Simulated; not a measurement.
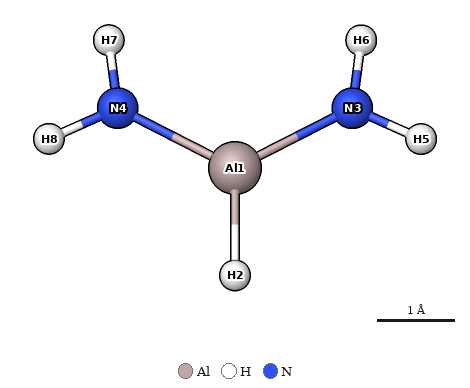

The structure as given in the input (ball-and-stick view, seen at a tilt; atoms are numbered from 1 in the order of the input). Sticks mark near contacts.

## Run report: AlN$_{2}$H$_{5}$, single-point calculation

AlN$_{2}$H$_{5}$, computed with RKS wB97M-V/def2-TZVPP.

The geometry comes from this level: PBE0-D4/def2-TZVP.

Input file
```yaml
crystal:
  periodic: [false, false, false]
  atoms:
    - {symbol: Al, position_ang: [-0.123714, 0.502559, 1.229232]}
    - {symbol: H, position_ang: [1.176721, -0.091371, 1.901869]}
    - {symbol: N, position_ang: [-0.057776, 2.077482, 0.425964]}
    - {symbol: N, position_ang: [-1.637812, -0.410971, 1.283441]}
    - {symbol: H, position_ang: [0.777450, 2.636296, 0.367342]}
    - {symbol: H, position_ang: [-0.820753, 2.547516, -0.032095]}
    - {symbol: H, position_ang: [-2.520470, -0.129422, 0.890337]}
    - {symbol: H, position_ang: [-1.728228, -1.309995, 1.727167]}
basis:
  gaussian: {orbitals: def2-TZVPP}
hamiltonian: {xc: {name: wB97M-V}}
```

Run as:
```bash
dft run in.yaml --threads 4 --pin off --events-out ev --progress --plain --max-ram 9574MiB
```

The program's output
```
Functional definition: wB97M-V
  name "wB97M-V"
  cite "Mardirossian & Head-Gordon, J. Chem. Phys. 144, 214110 (2016) doi:10.1063/1.4952647"
  cite "Becke, J. Chem. Phys. 107, 8554 (1997) doi:10.1063/1.475007"
  cite "Vydrov & Van Voorhis, J. Chem. Phys. 133, 244103 (2010) doi:10.1063/1.3521275"
  # Of w^i u^j: cxij and so on, Table III.
  parameter omega = 0.3/bohr
  parameter cx = 0.15
  parameter cx01 = 1.007
  parameter cx10 = 0.259
  parameter css00 = 0.443
  parameter css04 = -1.437
  parameter css10 = -4.535
  parameter css20 = -3.390
  parameter css43 = 4.278
  parameter cos00 = 1.000
  parameter cos10 = 1.358
  parameter cos20 = 2.924
  parameter cos21 = -8.812
  parameter cos60 = -1.390
  parameter cos61 = 9.142
  parameter b = 6.0
  parameter c = 0.01
  gx(w, u) = 1 - cx + cx01*u + cx10*w
  gss(w, u) = css00 + css04*u^4 + css10*w + css20*w^2 + css43*w^4*u^3
  gos(w, u) = cos00 + cos10*w + (cos20 + cos21*u)*w^2 + (cos60 + cos61*u)*w^6
  exchange = spin_sum(e_x_unif_sr(omega)*gx(b97_w, b97_u_x)) + cx*exact_x_sr(omega) + exact_x_lr(omega)
  correlation = spin_sum(e_c_pw_mod_same_spin*gss(b97_w, b97_u_same))
      + integral(e_c_pw_mod_opposite_spin*gos(b97_w_opposite, b97_u_opposite)) + vv10(b, c)
877 factors; their error is unknown
228 factors; integrals over basis functions are off by at most 9.8e-6 eV
mean field evaluation 1: about -9650.6329 eV, gradient 7.2e1 eV
mean field evaluation 2: about -9650.0190 eV, gradient 7.2e1 eV
mean field evaluation 4: about -9660.2337 eV, gradient 6.0e-1 eV
mean field evaluation 8: about -9660.2406 eV, gradient 2.2e-1 eV
mean field evaluation 16: about -9660.2407 eV, gradient 1.6e-5 eV
mean field -9660.24068763 eV, -355.0072973242 hartree, gradient 1.6e-5 eV, S^2 0.000000; 0 other end points of the search recorded, 0 dependent functions left out
reference -9660.24073672 eV, -355.0072991279 hartree; 16, 16 occupied and 158, 158 virtual orbitals, 877 factors
Total energy: -9660.24073672 eV, -355.0072991279 hartree
```

Key numbers

- outcome: converged
- total energy: −9660.2407 eV
- SCF solution under orbital rotations: stable
- hardware: 4 threads of AMD EPYC, 180 GiB of memory available, shared host
- wall time: 8.5 s (CPU time 24 s)
- peak memory: 0.53 GiB
